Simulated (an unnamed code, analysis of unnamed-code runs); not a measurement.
## Charge state −1 of V_Na in Na2MoO4 (Fd-3m)

One charge state (−1) of a vacancy in Na2MoO4 (Fd-3m), run in a cell of 56 host atoms with 1 Na taken out.

Main program and level: unnamed code; plane-wave PAW DFT, PBEsol; relaxation and single points of a defect supercell at fixed charge in a uniform background.

## (1) The starting structure

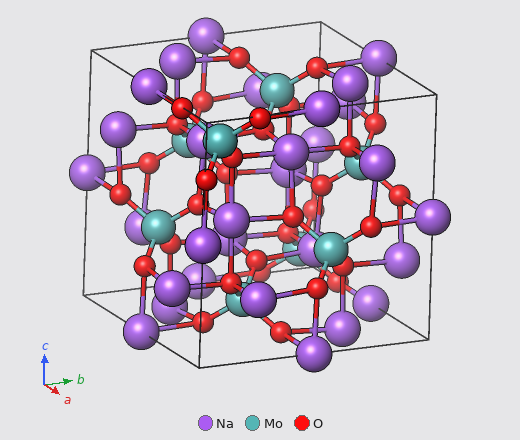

The starting structure, seen slightly off an axis (sodium purple, molybdenum teal, oxygen red). Some periodic images of atoms are drawn too.

The cell holds 55 atoms: 15 Na, 8 Mo and 32 O. Its edges and angles: a = 9.086 Å, b = 9.086 Å, c = 9.086 Å, α = 90.0°, β = 90.0°, γ = 90.0°. It derives from Na2MoO4 (space group Fd-3m). Nearest the centre at fractional (0.375, 0.625, 0.875): O24 at 2.39 Å, O33 at 2.39 Å, O43 at 2.39 Å, O53 at 2.39 Å, O29 at 2.39 Å, O49 at 2.39 Å, Na7 at 3.21 Å, Na4 at 3.21 Å. The cell carries charge −1.

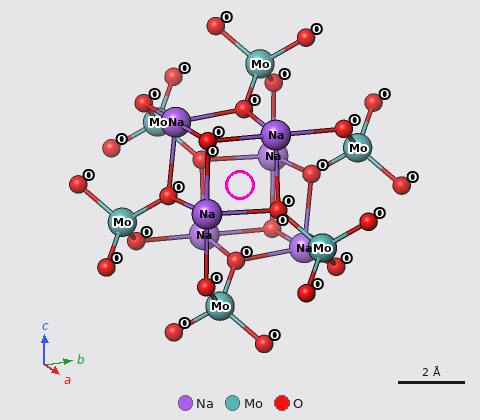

The atoms within 5 Å of the centre. A ring marks the centre wherever it is empty.

Screening for the image-charge correction: ε∞ = 2.94, ε0 = 6.43, from a response run on this crystal (DFPT, PBEsol) at that run's own cell.

The cell's shortest repeat is 9.1 Å.

## (2) Geometry, PBEsol

Random displacements of about 0.05 Å break the site symmetry at the start, so that the relaxation can reach a distorted minimum if there is one. Forces are taken at the zone centre alone. The cell holds 1 electron more than the neutral one, with a uniform background that keeps it neutral on the whole.

qm1.relax_smeared/input.yaml reads:

```yaml
crystal:
  lattice:
    - [9.08573038, 0.0, 0.0]
    - [0.0, 9.08573038, 0.0]
    - [0.0, 0.0, 9.08573038]
  atoms:
    - { symbol: Na, position: [0.125, 0.125, 0.125] }
    - { symbol: Na, position: [0.125, 0.625, 0.625] }
    - { symbol: Na, position: [0.625, 0.125, 0.625] }
    - { symbol: Na, position: [0.625, 0.625, 0.125] }
    - { symbol: Na, position: [0.125, 0.375, 0.375] }
    - { symbol: Na, position: [0.125, 0.875, 0.875] }
    - { symbol: Na, position: [0.625, 0.375, 0.875] }
    - { symbol: Na, position: [0.625, 0.875, 0.375] }
    - { symbol: Na, position: [0.375, 0.375, 0.125] }
    - { symbol: Na, position: [0.375, 0.875, 0.625] }
    - { symbol: Na, position: [0.875, 0.375, 0.625] }
    - { symbol: Na, position: [0.875, 0.875, 0.125] }
    - { symbol: Na, position: [0.375, 0.125, 0.375] }
    - { symbol: Na, position: [0.375, 0.625, 0.875] }
    - { symbol: Na, position: [0.875, 0.125, 0.875] }
    - { symbol: Na, position: [0.875, 0.625, 0.375] }
    - { symbol: Mo, position: [0.0, 0.0, 0.5] }
    - { symbol: Mo, position: [0.0, 0.5, 0.0] }
    - { symbol: Mo, position: [0.5, 0.0, 0.0] }
    - { symbol: Mo, position: [0.5, 0.5, 0.5] }
    - { symbol: Mo, position: [0.25, 0.25, 0.75] }
    - { symbol: Mo, position: [0.25, 0.75, 0.25] }
    - { symbol: Mo, position: [0.75, 0.25, 0.25] }
    - { symbol: Mo, position: [0.75, 0.75, 0.75] }
    - { symbol: O, position: [0.36275759, 0.36275759, 0.86275759] }
    - { symbol: O, position: [0.36275759, 0.86275759, 0.36275759] }
    - { symbol: O, position: [0.86275759, 0.36275759, 0.36275759] }
    - { symbol: O, position: [0.86275759, 0.86275759, 0.86275759] }
    - { symbol: O, position: [0.38724241, 0.11275759, 0.11275759] }
    - { symbol: O, position: [0.38724241, 0.61275759, 0.61275759] }
    - { symbol: O, position: [0.88724241, 0.11275759, 0.61275759] }
    - { symbol: O, position: [0.88724241, 0.61275759, 0.11275759] }
    - { symbol: O, position: [0.11275759, 0.11275759, 0.38724241] }
    - { symbol: O, position: [0.11275759, 0.61275759, 0.88724241] }
    - { symbol: O, position: [0.61275759, 0.11275759, 0.88724241] }
    - { symbol: O, position: [0.61275759, 0.61275759, 0.38724241] }
    - { symbol: O, position: [0.11275759, 0.38724241, 0.11275759] }
    - { symbol: O, position: [0.11275759, 0.88724241, 0.61275759] }
    - { symbol: O, position: [0.61275759, 0.38724241, 0.61275759] }
    - { symbol: O, position: [0.61275759, 0.88724241, 0.11275759] }
    - { symbol: O, position: [0.13724241, 0.13724241, 0.86275759] }
    - { symbol: O, position: [0.13724241, 0.63724241, 0.36275759] }
    - { symbol: O, position: [0.63724241, 0.13724241, 0.36275759] }
    - { symbol: O, position: [0.63724241, 0.63724241, 0.86275759] }
    - { symbol: O, position: [0.13724241, 0.36275759, 0.63724241] }
    - { symbol: O, position: [0.13724241, 0.86275759, 0.13724241] }
    - { symbol: O, position: [0.63724241, 0.36275759, 0.13724241] }
    - { symbol: O, position: [0.63724241, 0.86275759, 0.63724241] }
    - { symbol: O, position: [0.38724241, 0.38724241, 0.38724241] }
    - { symbol: O, position: [0.38724241, 0.88724241, 0.88724241] }
    - { symbol: O, position: [0.88724241, 0.38724241, 0.88724241] }
    - { symbol: O, position: [0.88724241, 0.88724241, 0.38724241] }
    - { symbol: O, position: [0.36275759, 0.13724241, 0.63724241] }
    - { symbol: O, position: [0.36275759, 0.63724241, 0.13724241] }
    - { symbol: O, position: [0.86275759, 0.13724241, 0.13724241] }
    - { symbol: O, position: [0.86275759, 0.63724241, 0.63724241] }
  supercell: [1, 1, 1]
  defects: [{ vacancy: 13 }]
total_charge: -1
basis:
  ecutwfc: 420
  xc_grid: 2
hamiltonian:
  xc: pbesol
kpoints:
  mp_grid: { grid: [1, 1, 1] }
scf:
  occupations: { method: fermi_dirac, width: 0.01 }
  max_iter: 100
output:
  forces: true
  charged_corrections: { epsilon: 2.94, static_epsilon: 6.43 }
relax:
  f_tol: 0.01
  max_steps: 80
  random_displacement: { amplitude: 0.05, seed: 5384 }
checkpoint:
  write: "../qm1.relax_smeared.run"
  compress: false
  write_wavefunctions: true
  write_every: 100000
```

The run is started by

```console
$ dft run input.yaml --threads 4 --pin off --max-ram 7536MiB --backend cpu --events-out ev --progress --plain --runs-dir out
```

Numbers of over 12 decimals in the logs are rounded to 6 here.

The log of the run:

```text
[... repeated set-up lines and file paths are left out, and long positions are rounded to six places ...]
Engine: dft, aarch64-unknown-linux-gnu
Pseudopotentials: kind: paw
Pseudopotential: Na, paw, valence charge 9, recommended cutoff 420 eV (normal), Na.paw
Pseudopotential: Mo, paw, valence charge 14, recommended cutoff 420 eV (normal), Mo.paw
Pseudopotential: O, paw, valence charge 6, recommended cutoff 420 eV (normal), O.paw
Functional definition: PBEsol
  exchange = pbesol_x
  correlation = pbesol_c
Crystal: 55 atoms, lattice volume = 750.032 Å³
Basis set: ecut = 420 eV, 14771 PW (Γ), exchange–correlation on 128×128×128 points (8 copies of the dense FFT grid, shifted against one another)
Bands: 275, of which v1, the nominal top of the filled ones, is band 220 counted from 1 (219 counted from 0)
Symmetry: 1 space group operations
k-points: 1
Non-local potential: Na, projectors of the file, l = 0: 3, l = 1: 2, l = 2: 1
Non-local potential: Mo, projectors of the file, l = 0: 3, l = 1: 2, l = 2: 2, l = 3: 1
Non-local potential: O, projectors of the file, l = 0: 2, l = 1: 2, l = 2: 1
PAW form: soft (Blöchl's): semilocal exchange-correlation on the pseudo side does not see the compensation charge
PAW frozen core: Na, regenerated for the run's functional, and the local potential with it (the file was generated under x = pbe(κ = 0.804, μ = 0.219515), c = pbe(β = 0.066725))
PAW frozen core: Mo, regenerated for the run's functional, and the local potential with it (the file was generated under x = pbe(κ = 0.804, μ = 0.219515), c = pbe(β = 0.066725))
PAW frozen core: O, regenerated for the run's functional, and the local potential with it (the file was generated under x = pbe(κ = 0.804, μ = 0.219515), c = pbe(β = 0.066725))
PAW one-centre angular grid: Na, 110 points (default); XC on 64 Gauss nodes
PAW one-centre angular grid: Mo, 590 points (default); XC on 64 Gauss nodes
PAW one-centre angular grid: O, 110 points (default); XC on 64 Gauss nodes
Initial density: superposition of atomic densities (neutral atoms scaled as one to the charged cell's electrons: chi_scale 0, normalization atom), corrected by the library's trained network
Initial wavefunctions: pseudopotential atomic-orbital guess
Functional: x = pbesol(κ = 0.804, μ = 0.123457), c = pbesol(β = 0.046)
SCF iter   1: F=—  HF=-79288.980488 eV  |F-HF|=—  |Δ(HF+E_count)|=         —  Δρ=1.59e-2  dr2=1.55e0  ethr=1.77e-3  ⟨swp⟩=5.0  Hψ=925  notcnv=0  defer=37
preconditioner: auto → Resta (q_TF=auto, 2.496 Å⁻¹)  ε∞=3.7  [insulator: Δε(μ)=3.595 eV  Ē_g=15.446 eV  σ=0.010 eV  W_gap=1.00  n_scr=202 (ndim 8)  ℏωp=25.2 eV  f_vac=0.063  D(μ)=0.00/eV (n_scr^D=0)  ε∞_Penn≈3.7]
SCF iter   2: F=—  HF=-79288.663501 eV  |F-HF|=—  |Δ(HF+E_count)|=   3.17e-1  Δρ=6.89e-3  dr2=4.72e-1  ethr=3.52e-4  ⟨swp⟩=2.0  Hψ=444  notcnv=0  defer=49
SCF iter   3: F=—  HF=-79288.582747 eV  |F-HF|=—  |Δ(HF+E_count)|=   8.08e-2  Δρ=2.36e-3  dr2=4.42e-2  ethr=1.07e-4  ⟨swp⟩=2.0  Hψ=328  notcnv=0  defer=49
SCF iter   4: F=—  HF=-79288.573861 eV  |F-HF|=—  |Δ(HF+E_count)|=   8.89e-3  Δρ=8.87e-4  dr2=8.31e-3  ethr=1.00e-5  ⟨swp⟩=4.0  Hψ=336  notcnv=0  defer=49
SCF iter   5: F=—  HF=-79288.573124 eV  |F-HF|=—  |Δ(HF+E_count)|=   7.37e-4  Δρ=6.87e-4  dr2=4.22e-3  ethr=1.89e-6  ⟨swp⟩=2.0  Hψ=358  notcnv=0  defer=49
SCF iter   6: F=—  HF=-79288.572529 eV  |F-HF|=—  |Δ(HF+E_count)|=   5.94e-4  Δρ=1.42e-4  dr2=1.57e-4  ethr=9.60e-7  ⟨swp⟩=2.0  Hψ=331  notcnv=0  defer=49
SCF iter   7: F=—  HF=-79288.580322 eV  |F-HF|=—  |Δ(HF+E_count)|=   7.79e-3  Δρ=9.40e-5  dr2=6.62e-5  ethr=3.56e-8  ⟨swp⟩=2.0  Hψ=487  notcnv=0  defer=49
SCF iter   8: F=—  HF=-79288.580342 eV  |F-HF|=—  |Δ(HF+E_count)|=   1.93e-5  Δρ=4.25e-5  dr2=1.31e-5  ethr=1.51e-8  ⟨swp⟩=2.0  Hψ=325  notcnv=0  defer=49
SCF iter   9: F=-79288.580345 eV  HF=-79288.580345 eV  |F-HF|=3.07e-7  |Δ(HF+E_count)|=   3.58e-6  Δρ=1.57e-5  dr2=1.78e-6  ethr=5.68e-10  ⟨swp⟩=2.0  Hψ=850  notcnv=0
SCF 1 converged in 9 iterations: F = -79288.580345 eV  dr2 = 1.78e-6
  greatest PAW one-centre occupation: 0.999 electrons in one spin orbital (limit 2), on the Na atom at site 11 (counted from 0), in its partial waves of l = 0
relax step   1: F+E_penalty+E_count = -79288.58034506 eV  Δ(F+E_penalty+E_count) = +0.000e0 eV  max|allowed force component| = 4.334e0 eV/Å  Δτ_max = 0.0000 Å  (9 SCF iters, dr2 threshold 2.50e-6 eV, accepted)
[... the SCF cycles and remarks between the steps are left out from here to the last step ...]
relax step   2: F+E_penalty+E_count = -79290.34332961 eV  Δ(F+E_penalty+E_count) = -1.763e0 eV  max|allowed force component| = 9.308e-1 eV/Å  Δτ_max = 0.1290 Å  (7 SCF iters, dr2 threshold 1.00e-4 eV, accepted)
relax step   3: F+E_penalty+E_count = -79290.52060022 eV  Δ(F+E_penalty+E_count) = -1.773e-1 eV  max|allowed force component| = 3.360e-2 eV/Å  Δτ_max = 0.1067 Å  (6 SCF iters, dr2 threshold 5.41e-5 eV, accepted)
relax step   4: F+E_penalty+E_count = -79290.52061566 eV  Δ(F+E_penalty+E_count) = -1.544e-5 eV  max|allowed force component| = 3.394e-2 eV/Å  Δτ_max = 0.0000 Å  (7 SCF iters, accepted)
SCF iter   1: F=—  HF=-79290.517137 eV  |F-HF|=—  |Δ(HF+E_count)|=         —  Δρ=6.99e-4  dr2=2.14e-3  ethr=1.24e-5  ⟨swp⟩=5.0  Hψ=633  notcnv=0  defer=45
SCF iter   2: F=—  HF=-79290.516837 eV  |F-HF|=—  |Δ(HF+E_count)|=   3.00e-4  Δρ=3.88e-4  dr2=6.45e-4  ethr=4.85e-7  ⟨swp⟩=1.0  Hψ=317  notcnv=0  defer=45
SCF iter   3: F=—  HF=-79290.516722 eV  |F-HF|=—  |Δ(HF+E_count)|=   1.15e-4  Δρ=2.19e-4  dr2=2.90e-4  ethr=1.47e-7  ⟨swp⟩=2.0  Hψ=348  notcnv=0  defer=45
SCF iter   4: F=—  HF=-79290.516672 eV  |F-HF|=—  |Δ(HF+E_count)|=   4.95e-5  Δρ=3.16e-5  dr2=6.88e-6  ethr=6.58e-8  ⟨swp⟩=2.0  Hψ=400  notcnv=0  defer=45
SCF iter   5: F=—  HF=-79290.521726 eV  |F-HF|=—  |Δ(HF+E_count)|=   5.05e-3  Δρ=3.23e-5  dr2=6.83e-6  ethr=1.56e-9  ⟨swp⟩=3.0  Hψ=451  notcnv=0  defer=45
SCF iter   6: F=—  HF=-79290.521726 eV  |F-HF|=—  |Δ(HF+E_count)|=   3.59e-7  Δρ=8.72e-6  dr2=5.79e-7  ethr=1.55e-9  ⟨swp⟩=2.0  Hψ=324  notcnv=0  defer=45
SCF iter   7: F=—  HF=-79290.521726 eV  |F-HF|=—  |Δ(HF+E_count)|=   4.64e-7  Δρ=7.13e-6  dr2=3.94e-7  ethr=1.32e-10  ⟨swp⟩=2.0  Hψ=401  notcnv=0  defer=45
SCF iter   8: F=-79290.521726 eV  HF=-79290.521726 eV  |F-HF|=8.06e-8  |Δ(HF+E_count)|=   5.06e-8  Δρ=3.50e-6  dr2=9.79e-8  ethr=2.27e-11  ⟨swp⟩=2.0  Hψ=832  notcnv=0
SCF 5 converged in 8 iterations: F = -79290.521726 eV  dr2 = 9.79e-8
relax step   5: F+E_penalty+E_count = -79290.52172633 eV  Δ(F+E_penalty+E_count) = -1.111e-3 eV  max|allowed force component| = 3.844e-3 eV/Å  Δτ_max = 0.0101 Å  (8 SCF iters, accepted)
NSCF: frozen V_eff on 1 k-points
the band table was solved once a step of the walk had ended and its energy, with any forces and stress, was formed, with the checks that follow a solve (995 applications of the Hamiltonian). They found nothing against the state; [...]
SCF converged after 8 iterations
Free energy (F): -79290.521726 eV
Harris-Foulkes:  -79290.521726 eV  (|F-HF|=8.06e-8)
Internal energy: -79290.521726 eV  (E = F + TS)
E sigma→0 (E₀):  -79290.521726 eV
Fermi energy:    6.210994 eV
--- Per-component energies (eV) ---
  E_band       = -5461.156159
  E_kinetic    = 10912.839103
  E_local      = -41754.592193  (includes V_loc(G=0)·N_el)
  E_nonlocal   = 4430.795039
  E_hartree    = 14687.672785
  E_xc         = -4359.363030
  E_vxc        = -5552.536259  (∫ρ·V_xc dr)
  E_paw        = -33816.123096  (= ΣΔE_a)
  E_vpaw       = -2873.092120  (= ΣTr[D̂ρ^β])
  E_aug_tail   = 0.080145  (compensation charges beyond the density's cutoff)
  E_ewald      = -29395.454494
  E_core_change = 3.624014  (= ΣΔE_core)
  E_smearing   = -0.000000  (= −TS)
  E_closure    = -0.000000  (closes the sum)
  E_deformation_potential = -13.655830  (in the stress; not in F)
  Σ components = -79290.521726   (vs F -79290.521726, Δ=0.00e0)
--- Forces (eV/Å), atoms counted from 1 ---
  atom   1  Na     0.00022816     0.00087629    -0.00006416
  atom   2  Na     0.00190001    -0.00104086     0.00232027
  [... 1 atom left out ...]
  atom   4  Na    -0.00228759     0.00142272    -0.00202768
  [... 1 atom left out ...]
  atom   6  Na     0.00213145    -0.00235255     0.00141133
  atom   7  Na    -0.00160073     0.00201103    -0.00077456
  [... 16 atoms left out ...]
  atom  24  O     -0.00042786     0.00225669    -0.00041312
  [... 4 atoms left out ...]
  atom  29  O      0.00116481    -0.00064570     0.00230174
  [... 3 atoms left out ...]
  atom  33  O      0.00220627     0.00038742     0.00003007
  [... 9 atoms left out ...]
  atom  43  O     -0.00179738     0.00038066    -0.00055416
  [... 5 atoms left out ...]
  atom  49  O      0.00121661    -0.00230321     0.00062207
  [... 3 atoms left out ...]
  atom  53  O     -0.00053715    -0.00049339    -0.00347876
  [... 2 atoms left out ...]
  max |Σ_I F_I| component: 2.69e-5 eV/Å
--- Charged-cell corrections in eV (Makov–Payne, q = -1.000 e, ε = 6.430) ---
  F (periodic)     = -79290.521726  (uncorrected; the corrections below are reported, never added to it)
  E_corr1          = +0.349668  (monopole, q²α_M/2εL)
  F Makov-Payne    = -79290.172058  (F + E_corr1; no measured alignment; for a localised charge, not one spread in a band: unchecked)
  no potential alignment in this run, which stands beside a crystal: run the host's input off dft write-host-input, and read the two finished runs by dft place-levels (neither reads a slab, a wire or a sheet, whose cell leaves a vacuum)
--- Band table (eV) ---
  k-point 0: bands = ["-56.2888", "-56.2882", "-56.1762", "-56.1759", [... 267 left out ...] "13.9700", "14.0381", "14.0382", "14.0793"]
--- Relaxed structure (5 steps of the walk, 5 accepted, 0 SCFs on fresh bases) ---
  F+E_penalty+E_count = -79290.52172633 eV   max|allowed force component| = 3.844e-3 eV/Å
  atoms:
    - { symbol: Na, position: [0.126313, 0.125133, 0.124012] }
    - { symbol: Na, position: [0.135316, 0.619233, 0.635678] }
    [... 1 atom left out ...]
    - { symbol: Na, position: [0.614682, 0.631075, 0.114993] }
    [... 1 atom left out ...]
    - { symbol: Na, position: [0.135289, 0.864851, 0.881274] }
    - { symbol: Na, position: [0.614620, 0.385506, 0.869370] }
    [... 16 atoms left out ...]
    - { symbol: O, position: [0.360469, 0.348921, 0.860884] }
    [... 4 atoms left out ...]
    - { symbol: O, position: [0.389484, 0.610645, 0.599060] }
    [... 3 atoms left out ...]
    - { symbol: O, position: [0.098742, 0.610666, 0.889855] }
    [... 9 atoms left out ...]
    - { symbol: O, position: [0.651210, 0.639688, 0.860822] }
    [... 5 atoms left out ...]
    - { symbol: O, position: [0.389461, 0.901393, 0.889838] }
    [... 3 atoms left out ...]
    - { symbol: O, position: [0.360517, 0.639676, 0.151663] }
    [... 2 atoms left out ...]
```

Run time: 19 s. Hardware: 4 threads of Arm Neoverse V2, shared host; peak memory 1 GiB; 70 s of CPU time.

The steps of the relaxation:

| step | energy less that of the first step (eV) | largest force component (eV/Å) |
| --- | --- | --- |
| 1 | 0.0000 | 4.3345 |
| 2 | -1.7630 | 0.9308 |
| 3 | -1.9403 | 0.0336 |
| 4 | -1.9403 | 0.0339 |
| 5 | -1.9414 | 0.0038 |

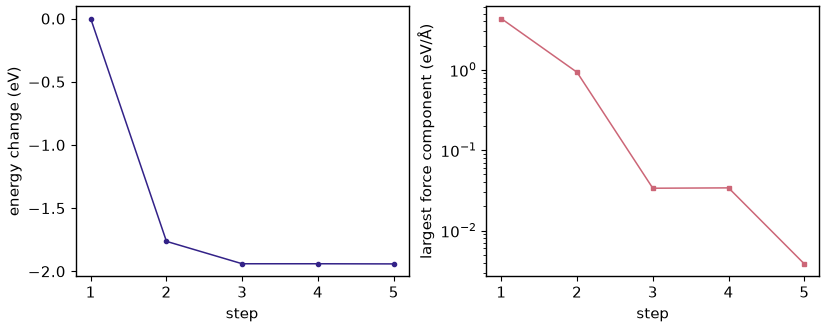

Energy and largest force along the relaxation.

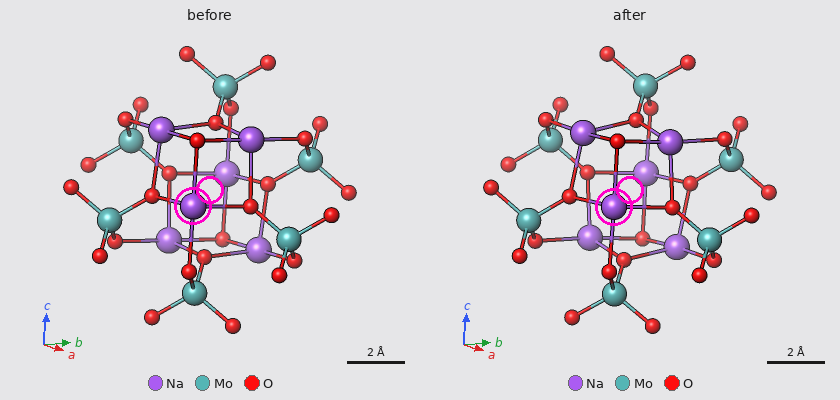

Before and after: the atoms that start within 5 Å of the centre. Na7, which moves most, is ringed if it is among them. A ring with no atom in it marks the empty centre.

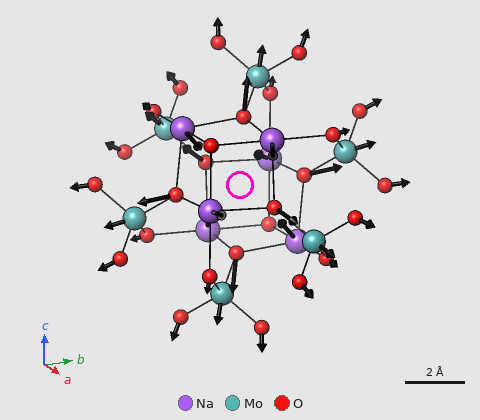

Displacements in the relaxation from the typed sites near the centre, exaggerated, the mean shift taken out; the longest in the cell stands for 0.14 Å. A ring marks the centre wherever it is empty.

The atoms that moved most (Å, from the sites as typed, ahead of the random displacement, the mean shift of all atoms taken out):

| atom | dx | dy | dz | length |
| --- | --- | --- | --- | --- |
| Na7 | -0.094 | 0.094 | -0.054 | 0.144 |
| Na2 | 0.094 | -0.054 | 0.094 | 0.143 |
| Na4 | -0.094 | 0.054 | -0.094 | 0.143 |
| Na10 | 0.054 | -0.094 | 0.094 | 0.143 |
| Na6 | 0.094 | -0.094 | 0.054 | 0.143 |
| Na9 | -0.053 | 0.093 | -0.093 | 0.142 |
| O53 | -0.020 | 0.021 | 0.128 | 0.131 |
| O29 | 0.020 | -0.021 | -0.128 | 0.131 |

The largest force component ends at 0.0038 eV/Å, within the tolerance of 0.01 eV/Å. The energy fell by 1.94 eV, counted from the randomly displaced start.

The atoms nearest to the centre after the run:

| atom | distance (Å) |
| --- | --- |
| O29 | 2.514 |
| O24 | 2.515 |
| O43 | 2.516 |
| O33 | 2.517 |
| O49 | 2.518 |
| O53 | 2.521 |
| Na2 | 3.078 |
| Na7 | 3.079 |
| Na10 | 3.079 |
| Na6 | 3.082 |
| Na9 | 3.082 |
| Na4 | 3.082 |

(Part 1 of 2 ends here.)

[Logs are printed without paths, hosts, clocks, repeated set-up lines and the standing remarks that a program may print on its own settings, such as how far it seeks lower states.]

[Hosts, paths, dates, database ids (printed as entryN), source tags and the programs' standing remarks are cut or masked in the printed files.]

[A defect's name tells the site on which it was built; relaxed atoms can leave that site.]

[For some hosts the program warned that the k-mesh of the response run may be too coarse for force constants and the static dielectric constant; such warnings are not shown here.]
